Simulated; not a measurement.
# SrTiO3: interstitial N, part 2 of 3

Aim: put interstitial N into a supercell of SrTiO3 (Pm-3m host), relax it, and see where its spin, its levels and any extra charge sit.

DFT PBE, scalar-relativistic, plane waves, PAW.

### 4 The neutral defect

input.yaml reads:

```yaml
crystal:
  lattice:
    - [7.81056, 0.0, 0.0]
    - [0.0, 7.81056, 0.0]
    - [0.0, 0.0, 7.81056]
  atoms:
    - { symbol: Sr, position: [0.2449314287, 0.252069753, 0.2480783367] }
    - { symbol: Sr, position: [0.2432939238, 0.2442398439, 0.7418628563] }
    - { symbol: Sr, position: [0.2500666892, 0.744357314, 0.2473819053] }
    - { symbol: Sr, position: [0.2419327485, 0.7510148514, 0.7410795641] }
    - { symbol: Sr, position: [0.7426809676, 0.2673944158, 0.2622754763] }
    - { symbol: Sr, position: [0.7487920627, 0.2508000702, 0.7359439693], spin: 0.2 }
    - { symbol: Sr, position: [0.7432859659, 0.7270077673, 0.2590567453] }
    - { symbol: Sr, position: [0.746708134, 0.7470328116, 0.7402284968], spin: 0.2 }
    - { symbol: Ti, position: [0.0027132655, -0.0038438829, -0.0026537785] }
    - { symbol: Ti, position: [-0.002841651, -0.0027496032, 0.4894811663] }
    - { symbol: Ti, position: [-0.0082385921, 0.4960528655, -0.0017777395] }
    - { symbol: Ti, position: [-0.0022659642, 0.4978657667, 0.5009060706] }
    - { symbol: Ti, position: [0.4810224276, -0.0053383265, -0.0014303786] }
    - { symbol: Ti, position: [0.4932689922, -0.0029711929, 0.4977127644] }
    - { symbol: Ti, position: [0.4921712635, 0.4940220054, -0.0028345639] }
    - { symbol: Ti, position: [0.4908175713, 0.4984982501, 0.5021128162] }
    - { symbol: O, position: [0.2492123383, -0.0064119862, -0.043871986] }
    - { symbol: O, position: [0.2562930422, 0.0064285271, 0.5149964975] }
    - { symbol: O, position: [0.2500336711, 0.5104203171, 0.0011422204] }
    - { symbol: O, position: [0.250425398, 0.4958753992, 0.4790992971] }
    - { symbol: O, position: [0.7835475543, -0.0023123873, 0.1213029639], spin: 0.15 }
    - { symbol: O, position: [0.7541770806, -0.0032677452, 0.4669946252], spin: 0.2 }
    - { symbol: O, position: [0.7501648858, 0.4944910911, -0.0229782303] }
    - { symbol: O, position: [0.7508741003, 0.5046775097, 0.5038526076] }
    - { symbol: O, position: [0.0047498359, 0.2495278274, -0.0023737308] }
    - { symbol: O, position: [-0.0033481938, 0.2532537998, 0.478757546] }
    - { symbol: O, position: [-0.0098478393, 0.7527492343, -0.0202582514] }
    - { symbol: O, position: [0.0060355345, 0.7478079455, 0.4948096138] }
    - { symbol: O, position: [0.4936888419, 0.2520403807, -0.0247337768] }
    - { symbol: O, position: [0.508337086, 0.2536344812, 0.5021484138] }
    - { symbol: O, position: [0.5117923326, 0.7537362934, 0.005345174] }
    - { symbol: O, position: [0.4979268814, 0.7490535114, 0.4740607903] }
    - { symbol: O, position: [0.0636038313, -0.0065229358, 0.245725131] }
    - { symbol: O, position: [-0.0053718303, 0.0096411513, 0.7311586247], spin: 0.2 }
    - { symbol: O, position: [-0.0118943841, 0.5077468004, 0.2391352815] }
    - { symbol: O, position: [0.0136204324, 0.4918493578, 0.7404574676] }
    - { symbol: O, position: [0.4674109276, 0.0173661103, 0.2367766538] }
    - { symbol: O, position: [0.5147685613, -0.01387601, 0.7339526606], spin: 0.2 }
    - { symbol: O, position: [0.5107413388, 0.4894976267, 0.2398489514] }
    - { symbol: O, position: [0.4879112058, 0.5178613782, 0.7406736496] }
    - { symbol: "N", position: [0.7432499866, 0.0117206228, 0.9575367531], spin: 0.29 }
magnetization:
  spin_polarized: true
basis:
  ecutwfc: 420
  fft_grid_basis: typed
kpoints:
  mp_grid: { grid: [2, 2, 2] }
hamiltonian:
  xc: pbe
  pseudopotentials: { kind: paw }
scf:
  occupations: { method: gaussian, width: 0.05 }
output:
  forces: true
  stress: false
  eigenvalues: true
  bader: true
  write_density: true
  volumetric_format: npy
  populations: true
```

The run is started by

```bash
$ dft run input.yaml --threads 4 --pin off --max-ram 10240MiB --backend cpu --events-out ev --progress --plain --runs-dir out
```

Output:

```text
Warning: RAYON_NUM_THREADS=4 ignored (pool sized by the plan → 4); use --threads N
Engine: dft, x86_64-unknown-linux-gnu
Pseudopotentials: kind: paw
Pseudopotential: Sr, paw, valence charge 10, recommended cutoff 420 eV (normal), Sr.paw
Pseudopotential: Ti, paw, valence charge 12, recommended cutoff 420 eV (normal), Ti.paw
Pseudopotential: O, paw, valence charge 6, recommended cutoff 420 eV (normal), O.paw
Pseudopotential: N, paw, valence charge 5, recommended cutoff 420 eV (normal), N.paw
Functional definition: PBE
  parameter kappa = 0.804
  parameter beta = 0.06672455060314922
  exchange = pbe_x(kappa = kappa, mu = beta*pi^2/3)
  correlation = pbe_c(beta = beta)
Crystal: 41 atoms, lattice volume = 476.482 Å³
Basis set: ecut = 420 eV, 9315 PW (Γ), exchange–correlation on 108×108×108 points (8 copies of the dense FFT grid, shifted against one another)
Bands: 205, of which v1, the nominal top of the filled ones, is band 163 counted from 1 (162 counted from 0)
Symmetry: 1 space group operations
Space group: P1 (ITA 1), of the structure as read, at distance tolerance 7.8e-5 Å
Magnetic group: BNS 1.1 (UNI 1), of the structure as read, at distance tolerance 7.8e-5 Å
k-points: 8
Non-local potential: Sr, projectors of the file, l = 0: 3, l = 1: 2, l = 2: 2
Non-local potential: Ti, projectors of the file, l = 0: 3, l = 1: 2, l = 2: 3, l = 3: 1
Non-local potential: O, projectors of the file, l = 0: 2, l = 1: 2, l = 2: 1
Non-local potential: N, projectors of the file, l = 0: 2, l = 1: 2, l = 2: 1
PAW form: soft (Blöchl's): semilocal exchange-correlation on the pseudo side does not see the compensation charge
PAW one-centre angular grid: Sr, 110 points (default); XC on 64 Gauss nodes
PAW one-centre angular grid: Ti, 590 points (default); XC on 64 Gauss nodes
PAW one-centre angular grid: O, 110 points (default); XC on 64 Gauss nodes
PAW one-centre angular grid: N, 110 points (default); XC on 64 Gauss nodes
Initial density: superposition of atomic densities (chi_scale 0.1, normalization cell, long waves kept (reshape's long-wave potential 0.12 eV rms))
Starting moments: Σ|m| = 1.44 μB on 7 of 41 sites
Initial wavefunctions: pseudopotential atomic-orbital guess
Functional: x = pbe(κ = 0.804, μ = 0.2195149727645171), c = pbe(β = 0.06672455060314922)
SCF iter   1: F=—  HF=-62413.145601 eV  |F-HF|=—  |Δ(HF+E_count)|=         —  Δρ=3.58e-2 (↑3.58e-2 ↓3.20e-2)  dr2=3.63e1  dr2_m=1.29e-1  M=0.242 μB ∫|m|=0.319 μB  β_m=0.30  ethr=3.10e-3  ⟨swp⟩=7.3  Hψ=15463  notcnv=0  defer=76
Mixer restart at iter 1: flushing history
preconditioner: auto → Kerker (q_TF=auto, 2.560 Å⁻¹)  [metal: Δε(μ)=0.023 eV  Ē_g=12.787 eV  σ=0.050 eV  W_gap=0.24  n_scr=146 (ndim 8)  ℏωp=26.6 eV  f_vac=0.000  D(μ)=8.37/eV (n_scr^D=32)]
spin=Collinear: Kerker preconditioning applied to the charge; magnetization (m = ρ↑ − ρ↓) channel mixes plain (no charge-response kernel on spin).
SCF iter   2: F=—  HF=-62409.783478 eV  |F-HF|=—  |Δ(HF+E_count)|=    3.36e0  Δρ=2.26e-2 (↑2.26e-2 ↓2.19e-2)  dr2=1.56e1  dr2_m=8.17e-2  M=0.099 μB ∫|m|=0.202 μB  β_m=0.53  ethr=3.10e-3  ⟨swp⟩=2.6  Hψ=5840  notcnv=0  defer=543
SCF iter   3: F=—  HF=-62413.685193 eV  |F-HF|=—  |Δ(HF+E_count)|=    3.90e0  Δρ=1.70e-2 (↑1.70e-2 ↓1.13e-2)  dr2=2.83e0  dr2_m=3.72e-1  M=1.000 μB ∫|m|=1.039 μB  β_m=0.65  ethr=3.10e-3  ⟨swp⟩=2.8  Hψ=5842  notcnv=0  defer=559
SCF iter   4: F=—  HF=-62414.904633 eV  |F-HF|=—  |Δ(HF+E_count)|=    1.22e0  Δρ=6.96e-3 (↑6.96e-3 ↓5.66e-3)  dr2=9.08e-1  dr2_m=5.08e-2  M=1.000 μB ∫|m|=1.072 μB  β_m=0.79  ethr=8.71e-4  ⟨swp⟩=2.9  Hψ=5906  notcnv=0  defer=566
SCF iter   5: F=—  HF=-62414.907309 eV  |F-HF|=—  |Δ(HF+E_count)|=   2.68e-3  Δρ=4.08e-3 (↑4.08e-3 ↓3.79e-3)  dr2=3.27e-1  dr2_m=5.69e-3  M=1.000 μB ∫|m|=1.111 μB  β_m=0.73  ethr=2.79e-4  ⟨swp⟩=3.1  Hψ=5672  notcnv=0  defer=565
SCF iter   6: F=—  HF=-62414.887756 eV  |F-HF|=—  |Δ(HF+E_count)|=   1.96e-2  Δρ=1.55e-3 (↑1.55e-3 ↓1.49e-3)  dr2=9.97e-2  dr2_m=7.77e-4  M=1.000 μB ∫|m|=1.110 μB  β_m=0.84  ethr=1.01e-4  ⟨swp⟩=2.5  Hψ=4948  notcnv=0  defer=564
SCF iter   7: F=—  HF=-62414.892240 eV  |F-HF|=—  |Δ(HF+E_count)|=   4.48e-3  Δρ=8.35e-4 (↑7.20e-4 ↓8.35e-4)  dr2=3.31e-2  dr2_m=2.09e-4  M=1.000 μB ∫|m|=1.109 μB  β_m=0.83  ethr=3.07e-5  ⟨swp⟩=2.1  Hψ=5037  notcnv=0  defer=563
SCF iter   8: F=—  HF=-62414.889208 eV  |F-HF|=—  |Δ(HF+E_count)|=   3.03e-3  Δρ=5.59e-4 (↑5.09e-4 ↓5.59e-4)  dr2=1.59e-2  dr2_m=1.29e-4  M=1.000 μB ∫|m|=1.109 μB  β_m=0.83  ethr=1.02e-5  ⟨swp⟩=2.1  Hψ=5042  notcnv=0  defer=563
SCF iter   9: F=—  HF=-62414.887241 eV  |F-HF|=—  |Δ(HF+E_count)|=   1.97e-3  Δρ=3.79e-4 (↑3.79e-4 ↓3.76e-4)  dr2=5.82e-3  dr2_m=8.79e-5  M=1.000 μB ∫|m|=1.109 μB  β_m=0.78  ethr=4.89e-6  ⟨swp⟩=2.8  Hψ=5047  notcnv=0  defer=547
SCF iter  10: F=—  HF=-62414.886163 eV  |F-HF|=—  |Δ(HF+E_count)|=   1.08e-3  Δρ=1.60e-4 (↑1.57e-4 ↓1.60e-4)  dr2=9.15e-4  dr2_m=3.77e-6  M=1.000 μB ∫|m|=1.110 μB  β_m=0.84  ethr=1.79e-6  ⟨swp⟩=2.1  Hψ=4543  notcnv=0  defer=550
SCF iter  11: F=—  HF=-62414.886098 eV  |F-HF|=—  |Δ(HF+E_count)|=   6.46e-5  Δρ=1.13e-4 (↑1.12e-4 ↓1.13e-4)  dr2=2.97e-4  dr2_m=1.28e-6  M=1.000 μB ∫|m|=1.110 μB  β_m=0.75  ethr=2.82e-7  ⟨swp⟩=2.2  Hψ=5397  notcnv=0  defer=548
SCF iter  12: F=—  HF=-62414.886065 eV  |F-HF|=—  |Δ(HF+E_count)|=   3.31e-5  Δρ=5.72e-5 (↑5.42e-5 ↓5.72e-5)  dr2=1.03e-4  dr2_m=4.95e-7  M=1.000 μB ∫|m|=1.110 μB  β_m=0.72  ethr=9.14e-8  ⟨swp⟩=2.0  Hψ=5177  notcnv=0  defer=548
SCF iter  13: F=—  HF=-62414.886054 eV  |F-HF|=—  |Δ(HF+E_count)|=   1.13e-5  Δρ=1.99e-5 (↑1.99e-5 ↓1.94e-5)  dr2=2.00e-5  dr2_m=4.46e-8  M=1.000 μB ∫|m|=1.111 μB  β_m=0.81  ethr=3.16e-8  ⟨swp⟩=2.0  Hψ=4414  notcnv=0  defer=548
SCF iter  14: F=—  HF=-62414.884577 eV  |F-HF|=—  |Δ(HF+E_count)|=   1.48e-3  Δρ=1.94e-5 (↑1.91e-5 ↓1.94e-5)  dr2=6.90e-6  dr2_m=2.66e-8  M=1.000 μB ∫|m|=1.111 μB  β_m=0.81  ethr=6.15e-9  ⟨swp⟩=2.0  Hψ=5880  notcnv=0  defer=548
SCF iter  15: F=—  HF=-62414.884578 eV  |F-HF|=—  |Δ(HF+E_count)|=   1.90e-7  Δρ=9.64e-6 (↑8.53e-6 ↓9.64e-6)  dr2=1.66e-6  dr2_m=3.81e-8  M=1.000 μB ∫|m|=1.111 μB  β_m=0.82  ethr=2.12e-9  ⟨swp⟩=2.0  Hψ=5016  notcnv=0  defer=548
SCF iter  16: F=—  HF=-62414.884577 eV  |F-HF|=—  |Δ(HF+E_count)|=   1.01e-7  Δρ=4.89e-6 (↑4.89e-6 ↓4.69e-6)  dr2=3.77e-7  dr2_m=6.72e-9  M=1.000 μB ∫|m|=1.111 μB  β_m=0.75  ethr=5.12e-10  ⟨swp⟩=2.0  Hψ=5128  notcnv=0  defer=548
SCF iter  17: F=-62414.884577 eV  HF=-62414.884577 eV  |F-HF|=3.06e-8  |Δ(HF+E_count)|=   1.98e-8  Δρ=1.88e-6 (↑1.88e-6 ↓1.81e-6)  dr2=6.47e-8  dr2_m=5.58e-10  M=1.000 μB ∫|m|=1.111 μB  ethr=3.08e-11  ⟨swp⟩=13.7  Hψ=21089  notcnv=0
SCF 1 converged in 17 iterations: F = -62414.884577 eV  dr2 = 6.47e-8
SCF converged after 17 iterations
Magnetization: 1.0000 μB (163.0000 up, 162.0000 down)
Absolute magnetization: 1.1117 μB (∫|ρ↑−ρ↓|, with the PAW one-centre terms)
Spin contamination: 0.0039 ħ² per cell (⟨S²⟩ above its minimum at these occupations)
Per-site moments (μB) at R_I (Å): [(0.00030745978925309257, 1.0175935913777827), (0.00015767865145211457, 1.0597484392490466), (0.000394871502303098, 1.0025709369096583), (-7.403904921507188e-5, 1.0446992524318013), (0.004777180660314835, 0.9892991329506788), (0.008613939344212429, 1.0504093476808345), (0.005264327975432074, 0.9870910730882023), (0.007699876374398399, 1.073414614531796), (-0.015312414489345599, 0.7873111895440867), (-0.0007613280919829556, 0.7797152892218663), (0.00013487039736499753, 0.7771901833902454), (0.00042769575019981245, 0.7737382710644869), (-0.005966033599577574, 0.7592812101730936), (-0.0004985642090332489, 0.7650835220667696), (0.0010161771117861789, 0.7820243834809381), (-2.538676633579207e-5, 0.7711931389528621), (-0.0014428200361748132, 0.7592812101730936), (0.0006714521788606061, 0.7661291958272558), (0.005316974552548883, 0.7820243834809381), (6.606140647597066e-5, 0.778095889923675), (0.1501215721220518, 0.5452480007428263), (0.00023531299357624667, 0.7861976272074016), (0.0016921064195525534, 0.7813965931404785), (0.005480105440163413, 0.7957065299559356), (0.011749557045676403, 0.7953720993686781), (0.0006753557373249152, 0.7913362564668122), (0.009609225372750333, 0.7873111895440867), (0.0005935271348818371, 0.8043596495450618), (0.02755941155036939, 0.7828313542468106), (0.00039945130994312867, 0.7909325099750293), (0.026642253919990276, 0.7828363179905568), (0.00029660838765961824, 0.802706908237633), (0.006689983288834047, 0.8140925971643092), (0.001270469858465308, 0.7797152892218663), (0.0013342511836728639, 0.7771901833902454), (0.0004788883589311408, 0.7737382710644869), (0.0008720301891642062, 0.7721932893713325), (0.003341731304228712, 0.7650835220667696), (0.0012760272585361633, 0.7843125621630639), (0.00018978408553198403, 0.7711931389528621), (0.2886542630113935, 0.5452480007428263)]
Free energy (F): -62414.884577 eV
Harris-Foulkes:  -62414.884577 eV  (|F-HF|=3.06e-8)
Internal energy: -62414.884577 eV  (E = F + TS)
E sigma→0 (E₀):  -62414.884577 eV
Fermi energy:    11.053598 eV
--- Per-component energies (eV) ---
  E_band       = -1574.496687
  E_kinetic    = 8538.090963
  E_local      = -19108.543846  (includes V_loc(G=0)·N_el)
  E_nonlocal   = 2836.726179
  E_hartree    = 6679.423421
  E_xc         = -4037.111746
  E_vxc        = -4661.564554  (∫ρ·V_xc dr)
  E_paw        = -33840.256134  (= ΣΔE_a)
  E_vpaw       = -2538.116729  (= ΣTr[D̂ρ^β])
  E_aug_tail   = 0.059647  (compensation charges beyond the density's cutoff)
  E_ewald      = -23483.273061
  E_smearing   = -0.000000  (= −TS)
  E_closure    = -0.000000  (closes the sum)
  Σ components = -62414.884577   (vs F -62414.884577, Δ=0.00e0)
--- Forces (eV/Å), atoms counted from 1 ---
  atom   1  Sr     0.00376361     0.00308351    -0.00335647
  atom   2  Sr    -0.00001868     0.01376738     0.01301511
  atom   3  Sr    -0.00945551    -0.01234745    -0.00055120
  atom   4  Sr     0.00799714    -0.01007877    -0.00453984
  atom   5  Sr    -0.02026799     0.03009221     0.01932522
  atom   6  Sr     0.00310365    -0.00177964     0.00799801
  atom   7  Sr    -0.01200575    -0.04002233    -0.01478992
  atom   8  Sr    -0.00455522     0.00629914     0.01084214
  atom   9  Ti     0.03570584    -0.01336910    -0.01356258
  atom  10  Ti     0.01469041    -0.00765566     0.00060431
  atom  11  Ti    -0.01611466     0.00210414    -0.00526480
  atom  12  Ti     0.00253747    -0.00838743     0.00542480
  atom  13  Ti    -0.04016556    -0.01533104     0.01119545
  atom  14  Ti    -0.00154649    -0.02128063     0.00868549
  atom  15  Ti     0.00806548     0.01080189    -0.02227571
  atom  16  Ti     0.00437927    -0.00856147     0.01839629
  atom  17  O     -0.03323826    -0.00751828     0.00184236
  atom  18  O     -0.00262266     0.00365202     0.00071235
  atom  19  O     -0.00119196     0.00212400     0.00401638
  atom  20  O     -0.00943509     0.00508273    -0.00297676
  atom  21  O     -0.02778899    -0.01162200    -0.01692134
  atom  22  O     -0.00201084     0.00125125     0.01046163
  atom  23  O      0.00731954     0.00116262    -0.00423751
  atom  24  O      0.00299724    -0.00160751    -0.00885952
  atom  25  O      0.01090255     0.00553402     0.00216938
  atom  26  O     -0.00380849     0.00674819     0.00908105
  atom  27  O      0.00753868    -0.00843228    -0.00093350
  atom  28  O     -0.00354113     0.00304092     0.01038710
  atom  29  O     -0.00685855     0.00764661    -0.00189396
  atom  30  O     -0.00069858    -0.00667528     0.00080568
  atom  31  O      0.00595193     0.02166415    -0.00411292
  atom  32  O     -0.00110159     0.01931434    -0.00157168
  atom  33  O      0.00658977     0.00304279     0.03384339
  atom  34  O      0.01937220     0.00437925    -0.03395909
  atom  35  O      0.00450936     0.00653840     0.02080733
  atom  36  O     -0.00548299     0.00045820    -0.02233626
  atom  37  O      0.02280542    -0.00129440    -0.01227353
  atom  38  O      0.01695048    -0.00173197     0.02178672
  atom  39  O      0.01017859     0.00052626     0.00199728
  atom  40  O      0.00333563     0.00526385    -0.00920810
  atom  41  N      0.00324100     0.01410303    -0.02972801
  max |Σ_I F_I| component: 4.47e-5 eV/Å
--- Band table (eV; the first three rows and the last of 16) ---
[... 4 lines left out ...]
--- Löwdin populations: 41 sites ---
  site symbol       q [e]    m [muB]
     0     Sr      8.2658     0.0005
     1     Sr      8.2649    -0.0000
     2     Sr      8.2653     0.0004
     3     Sr      8.2645    -0.0001
     4     Sr      8.2663     0.0012
     5     Sr      8.2665     0.0034
     6     Sr      8.2676     0.0019
     7     Sr      8.2676     0.0024
     8     Ti     10.8550    -0.0252
     9     Ti     10.8081    -0.0013
    10     Ti     10.8033     0.0001
    11     Ti     10.8254     0.0008
    12     Ti     10.8342    -0.0121
    13     Ti     10.8174    -0.0009
    14     Ti     10.8049     0.0014
    15     Ti     10.8257    -0.0001
    16      O      6.8020    -0.0025
    17      O      6.8441     0.0008
    18      O      6.8609     0.0060
    19      O      6.8540     0.0001
    20      O      6.4019     0.2428
    21      O      6.8835     0.0004
    22      O      6.8599     0.0022
    23      O      6.9199     0.0053
    24      O      6.8589     0.0135
    25      O      6.8835     0.0007
    26      O      6.8618     0.0117
    27      O      6.8775     0.0006
    28      O      6.8495     0.0300
    29      O      6.8848     0.0004
    30      O      6.8601     0.0308
    31      O      6.8865     0.0003
    32      O      6.8990     0.0077
    33      O      6.8752     0.0020
    34      O      6.8785     0.0015
    35      O      6.8576     0.0004
    36      O      6.8556     0.0012
    37      O      6.8510     0.0043
    38      O      6.9003     0.0012
    39      O      6.8443     0.0003
    40      N      5.3789     0.6443
  spilling = 0.007903 (of n_electrons = 325.000000)
--- Bader charges: 41 sites ---
  site symbol  charge [e]  shift [e]    m [muB]
     0     Sr      1.5781     0.0001     0.0006
     1     Sr      1.5843     0.0000     0.0004
     2     Sr      1.5779     0.0001     0.0008
     3     Sr      1.5849     0.0000    -0.0002
     4     Sr      1.5790     0.0001     0.0087
     5     Sr      1.5839     0.0000     0.0163
     6     Sr      1.5798     0.0001     0.0093
     7     Sr      1.5843     0.0000     0.0155
     8     Ti      2.1643     0.0036    -0.0194
     9     Ti      2.2247     0.0041    -0.0010
    10     Ti      2.2346     0.0043     0.0003
    11     Ti      2.2241     0.0044     0.0006
    12     Ti      2.1893     0.0049    -0.0078
    13     Ti      2.2209     0.0047    -0.0007
    14     Ti      2.2312     0.0043     0.0016
    15     Ti      2.2200     0.0046     0.0000
    16      O     -1.2343     0.0024    -0.0021
    17      O     -1.2473     0.0018     0.0007
    18      O     -1.2671     0.0015     0.0063
    19      O     -1.2672     0.0017     0.0001
    20      O     -0.7330     0.0108     0.2403
    21      O     -1.2779     0.0012     0.0002
    22      O     -1.2660     0.0015     0.0019
    23      O     -1.2993     0.0011     0.0064
    24      O     -1.2654     0.0014     0.0144
    25      O     -1.2821     0.0013     0.0008
    26      O     -1.2652     0.0013     0.0122
    27      O     -1.2827     0.0013     0.0007
    28      O     -1.2557     0.0014     0.0317
    29      O     -1.2829     0.0013     0.0005
    30      O     -1.2608     0.0014     0.0309
    31      O     -1.2839     0.0013     0.0003
    32      O     -1.2532     0.0009     0.0077
    33      O     -1.2617     0.0013     0.0013
    34      O     -1.2757     0.0014     0.0017
    35      O     -1.2665     0.0016     0.0006
    36      O     -1.2522     0.0015     0.0008
    37      O     -1.2472     0.0017     0.0043
    38      O     -1.2847     0.0012     0.0016
    39      O     -1.2594     0.0018     0.0002
    40      N     -0.4899     0.0098     0.6115
  estimated error of the sums over rays = 5.2e-4 e
```

It took 80 s on 4 threads of AMD EPYC 9R45 (Zen 5), shared host; peak memory 2.9 GiB.

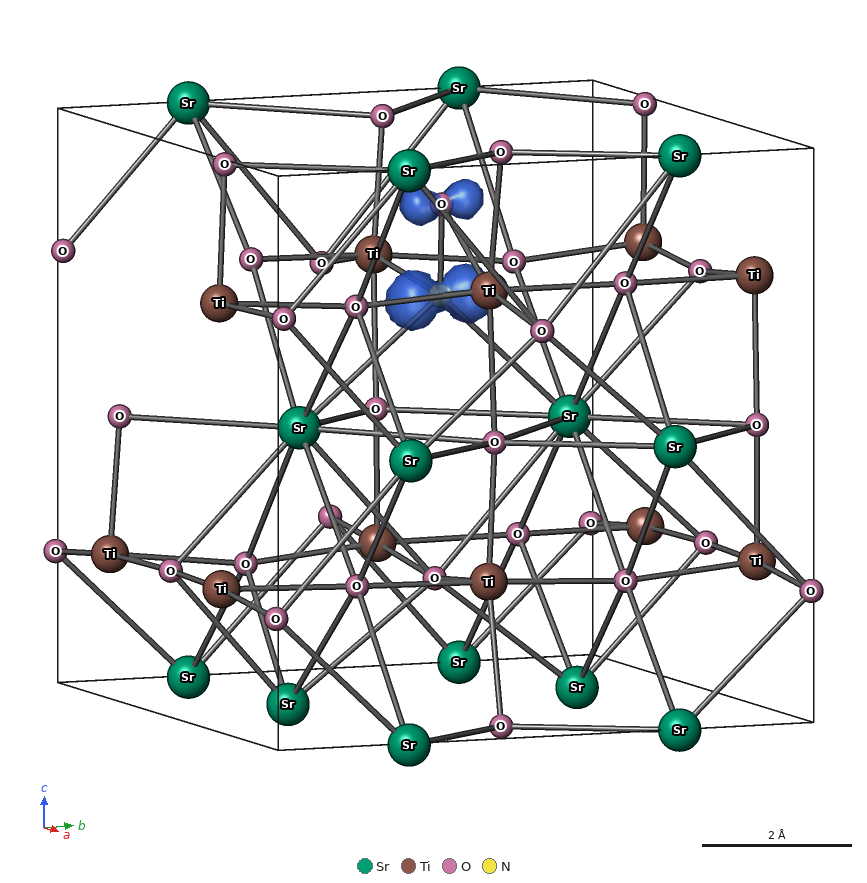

Spin density (up less down): blue surfaces at +0.3 (nothing reaches −0.3) e/Å³, in the supercell (defect at the centre) seen slightly off an axis.

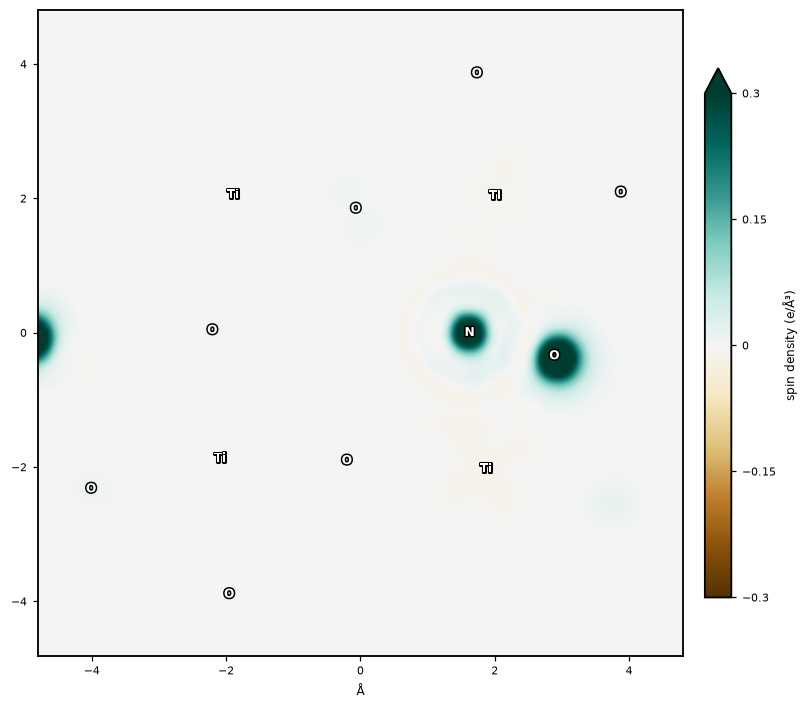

Second picture: a map on a plane through the defect site (centre) and two of its neighbours.

**What does the spin density show?**

The supercell carries 1.0 μB. The unpaired spin is localised: about 85 % lies on the atoms within 3.2 Å of the site, which are 25 % of all atoms; mostly on one N atom 1.6 Å from the site (60 %) and one O atom 2.9 Å from the site (25 %).

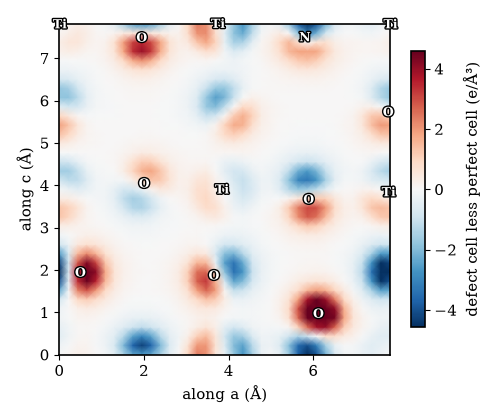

Density of the defect cell less that of the perfect one in a lattice plane of the grid's cell (edges 7.81 and 7.81 Å, at 0.006 of the third edge), which holds Ti and O and N; moved atoms show as pairs of gain and loss.

[end of part 2 of 3]
